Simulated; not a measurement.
## Single-point calculation of ZnO

ZnO (P6₃mc, 4 atoms in the cell), computed with DFT PBEsol, scalar-relativistic, plane waves, PAW, no spin polarisation.

The structure derives from an entry of the Crystallography Open Database. It belongs to a series of runs on one base structure; here: band edges of the strained film's bulk. Figures and captions count atoms from 1; the log counts them from 0 in places.

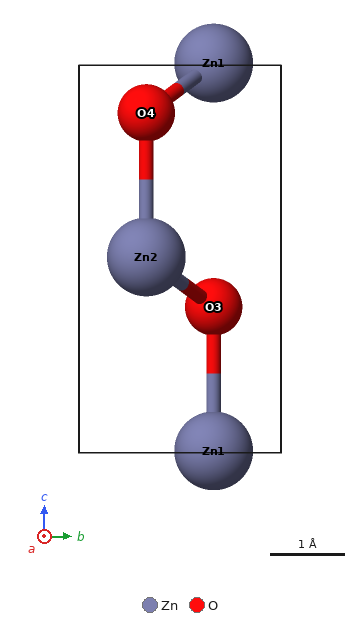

The structure (ball-and-stick view of the cell of the calculation, along the a axis; atoms are numbered from 1 in the order of the input). An atom can appear more than once, as a periodic image. Near neighbours in the periodic cell (some may lie outside the picture): Zn has 4 O at 1.96 Å; O has 4 Zn at 1.96 Å.

Summary:

- outcome: converged
- space group (tolerance 0.01 Å): P6₃mc (186)
- electrons treated: 36
- free energy: −7684.2440 eV
- Fermi energy: 7.816 eV
- gap on the k-point mesh: 0.68 eV
- gap on the band path: 0.68 eV
- pressure: 2.18 GPa
- largest force (length of the vector): 0.002 eV/Å
- hardware: 2 threads of AMD EPYC (Zen 5), 32 GiB of memory available, shared host
- wall time: 1.3 s (CPU time 2.5 s)
- peak memory: 0.41 GiB

The input:
```yaml
crystal:
  lattice:
    - [3.1825784895, 0.0, 0.0]
    - [-1.5912892448, 2.7561938215, 0.0]
    - [0.0, 0.0, 5.2892373672]
  atoms:
    - { symbol: Zn, position: [0.3333333333, 0.6666666667, 0.0053318651] }
    - { symbol: Zn, position: [0.6666666667, 0.3333333333, 0.5053318651] }
    - { symbol: O, position: [0.3333333333, 0.6666666667, 0.3767681349] }
    - { symbol: O, position: [0.6666666667, 0.3333333333, 0.8767681349] }
basis:
  ecutwfc: 420
kpoints:
  mp_grid: { grid: [9, 9, 5] }
  band_path: { path: [VBM, CBM], npoints: 2 }
hamiltonian:
  xc: pbesol
scf:
  occupations: { method: gaussian, width: 0.02 }
output:
  forces: true
  stress: true
  eigenvalues: true
```

Run as:
```bash
dft run input.yaml --threads 2 --pin off --max-ram 5120MiB --backend cpu --events-out ev --progress --plain --runs-dir out
```

The program's output:
```
Engine: dft, x86_64-unknown-linux-gnu
Pseudopotentials: kind: paw
Pseudopotential: Zn, paw, valence charge 12, recommended cutoff 420 eV (normal), Zn.paw
Pseudopotential: O, paw, valence charge 6, recommended cutoff 420 eV (normal), O.paw
Functional definition: PBEsol
  exchange = pbesol_x
  correlation = pbesol_c
Crystal: 4 atoms, lattice volume = 46.396 Å³
Basis set: ecut = 420 eV, 893 PW (Γ), exchange–correlation on 48×48×72 points (8 copies of the dense FFT grid, shifted against one another)
Bands: 22, of which v1, the nominal top of the filled ones, is band 18 counted from 1 (17 counted from 0)
Symmetry: 12 space group operations
Space group: P63mc (ITA 186), of the structure as read, at distance tolerance 3.6e-5 Å
k-points: 36 of 405 (time reversal used)
Non-local potential: Zn, projectors of the file, l = 0: 2, l = 1: 2, l = 2: 3, l = 3: 1
Non-local potential: O, projectors of the file, l = 0: 2, l = 1: 2, l = 2: 1
PAW form: soft (Blöchl's): semilocal exchange-correlation on the pseudo side does not see the compensation charge
PAW frozen core: Zn, regenerated for the run's functional, and the local potential with it (the file was generated under x = pbe(κ = 0.804, μ = 0.2195149727645171), c = pbe(β = 0.06672455060314922))
PAW frozen core: O, regenerated for the run's functional, and the local potential with it (the file was generated under x = pbe(κ = 0.804, μ = 0.2195149727645171), c = pbe(β = 0.06672455060314922))
PAW one-centre angular grid: Zn, 590 points (default); XC on 64 Gauss nodes
PAW one-centre angular grid: O, 110 points (default); XC on 64 Gauss nodes
Initial density: superposition of atomic densities (neutral atoms: chi_scale 0, normalization atom), corrected by the library's trained network
Initial wavefunctions: pseudopotential atomic-orbital guess
Functional: x = pbesol(κ = 0.804, μ = 0.12345679012345678), c = pbesol(β = 0.046)
SCF iter   1: F=—  HF=-7684.268072 eV  |F-HF|=—  |Δ(HF+E_count)|=         —  Δρ=1.58e-2  dr2=9.22e-2  ethr=1.77e-3  ⟨swp⟩=6.0  Hψ=3591  notcnv=0
preconditioner: auto → Resta (q_TF=auto, 2.615 Å⁻¹)  ε∞=7.6  [insulator: Δε(μ)=0.542 eV  Ē_g=12.730 eV  σ=0.020 eV  W_gap=1.00  n_scr=22 (ndim 8)  ℏωp=32.7 eV  f_vac=0.028  D(μ)=0.00/eV (n_scr^D=0)  ε∞_Penn≈7.6]
SCF iter   2: F=—  HF=-7684.244006 eV  |F-HF|=—  |Δ(HF+E_count)|=   2.41e-2  Δρ=2.05e-3  dr2=1.04e-3  ethr=2.56e-4  ⟨swp⟩=3.0  Hψ=1867  notcnv=0
SCF iter   3: F=—  HF=-7684.244003 eV  |F-HF|=—  |Δ(HF+E_count)|=   2.89e-6  Δρ=1.20e-3  dr2=4.99e-4  ethr=2.88e-6  ⟨swp⟩=1.0  Hψ=794  notcnv=0
SCF iter   4: F=—  HF=-7684.244014 eV  |F-HF|=—  |Δ(HF+E_count)|=   1.12e-5  Δρ=4.15e-4  dr2=4.22e-5  ethr=1.39e-6  ⟨swp⟩=3.0  Hψ=1492  notcnv=0
SCF iter   5: F=—  HF=-7684.244024 eV  |F-HF|=—  |Δ(HF+E_count)|=   9.67e-6  Δρ=1.31e-4  dr2=9.30e-6  ethr=1.17e-7  ⟨swp⟩=2.0  Hψ=1368  notcnv=0
SCF iter   6: F=—  HF=-7684.244031 eV  |F-HF|=—  |Δ(HF+E_count)|=   6.58e-6  Δρ=4.21e-5  dr2=1.01e-6  ethr=2.58e-8  ⟨swp⟩=2.0  Hψ=1268  notcnv=0
SCF iter   7: F=-7684.244031 eV  HF=-7684.244031 eV  |F-HF|=3.82e-8  |Δ(HF+E_count)|=   7.60e-7  Δρ=1.26e-5  dr2=8.65e-8  ethr=2.78e-10  ⟨swp⟩=3.1  Hψ=3515  notcnv=0
SCF 1 converged in 7 iterations: F = -7684.244031 eV  dr2 = 8.65e-8
  greatest PAW one-centre occupation: 0.987 electrons in one spin orbital (limit 2), on the Zn atom at site 0 (counted from 0), in its partial waves of l = 2
NSCF: frozen V_eff on 28 k-points
NSCF: frozen V_eff on 28 k-points
NSCF: frozen V_eff on 9 k-points
NSCF: frozen V_eff on 3 k-points
NSCF: frozen V_eff on 3 k-points
NSCF: frozen V_eff on 3 k-points
NSCF: frozen V_eff on 3 k-points
NSCF: frozen V_eff on 3 k-points
NSCF: frozen V_eff on 3 k-points
NSCF: frozen V_eff on 3 k-points
SCF converged after 7 iterations
Free energy (F): -7684.244031 eV
Harris-Foulkes:  -7684.244031 eV  (|F-HF|=3.82e-8)
Internal energy: -7684.244031 eV  (E = F + TS)
E sigma→0 (E₀):  -7684.244031 eV
Fermi energy:    7.815865 eV
--- Per-component energies (eV) ---
  E_band       = 70.208879
  E_kinetic    = 611.616692
  E_local      = -3960.339746  (includes V_loc(G=0)·N_el)
  E_nonlocal   = 1338.071723
  E_hartree    = 1623.775657
  E_xc         = -415.430292
  E_vxc        = -290.082194  (∫ρ·V_xc dr)
  E_paw        = -3894.373972  (= ΣΔE_a)
  E_vpaw       = -876.629267  (= ΣTr[D̂ρ^β])
  E_aug_tail   = 0.004314  (compensation charges beyond the density's cutoff)
  E_ewald      = -2989.233693
  E_core_change = 1.665286  (= ΣΔE_core)
  E_smearing   = -0.000000  (= −TS)
  E_closure    = -0.000000  (closes the sum)
  Σ components = -7684.244031   (vs F -7684.244031, Δ=0.00e0)
--- Forces (eV/Å), atoms counted from 1 ---
  atom   1  Zn    -0.00000000     0.00000000     0.00224191
  atom   2  Zn    -0.00000000     0.00000000     0.00224191
  atom   3  O      0.00000000    -0.00000000    -0.00224703
  atom   4  O     -0.00000000     0.00000000    -0.00224703
  max |Σ_I F_I| component: 1.02e-5 eV/Å
--- Stress (GPa, compression-positive) ---
        3.257207       0.000000      -0.000000
       -0.000000       3.257207       0.000000
       -0.000000       0.000000       0.028973
  P = ⅓ Tr σ = 2.1811 GPa (21.811 kbar)
--- Band table (eV; the first three rows and the last of 36) ---
  k-point 0: bands = ["-10.7761", "-10.0336", "1.4341", "1.5599", "1.6278", "1.6278", "1.8457", "1.8457", "2.8711", "2.8711", "3.0809", "3.0809", "3.3391", "6.6526", "6.6526", "7.3497", "7.4745", "7.4745", "8.1568", "12.8230", "15.3795", "20.6911"]
  k-point 1: bands = ["-10.7094", "-10.1091", "1.3387", "1.4882", "1.6410", "1.6410", "1.8161", "1.8161", "2.8971", "2.8971", "3.0679", "3.0679", "3.7265", "6.5965", "6.7313", "6.7313", "7.3966", "7.3966", "9.0115", "12.4038", "15.7546", "19.8388"]
  k-point 2: bands = ["-10.5309", "-10.3018", "1.2638", "1.3417", "1.6829", "1.6829", "1.7493", "1.7493", "2.9598", "2.9598", "3.0256", "3.0256", "4.5915", "5.5935", "6.9390", "6.9390", "7.1930", "7.1930", "10.2366", "11.4350", "16.6974", "18.1061"]
  k-point 35: bands = ["-9.8333", "-9.8333", "1.5940", "1.5940", "1.6500", "1.8540", "2.4498", "2.4498", "2.8389", "2.8772", "3.3844", "3.3844", "3.6746", "3.6746", "4.4280", "5.0310", "5.9812", "5.9812", "15.1411", "15.3641", "15.3641", "15.3980"]
```

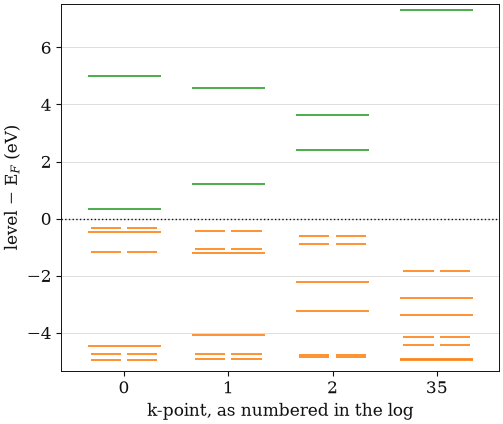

Kohn–Sham levels near the Fermi level (dotted) at the few k-points that the log prints; levels within 0.02 eV of each other stand side by side. Among these points the highest filled and lowest empty levels are 0.68 eV apart, which is the gap on the mesh.
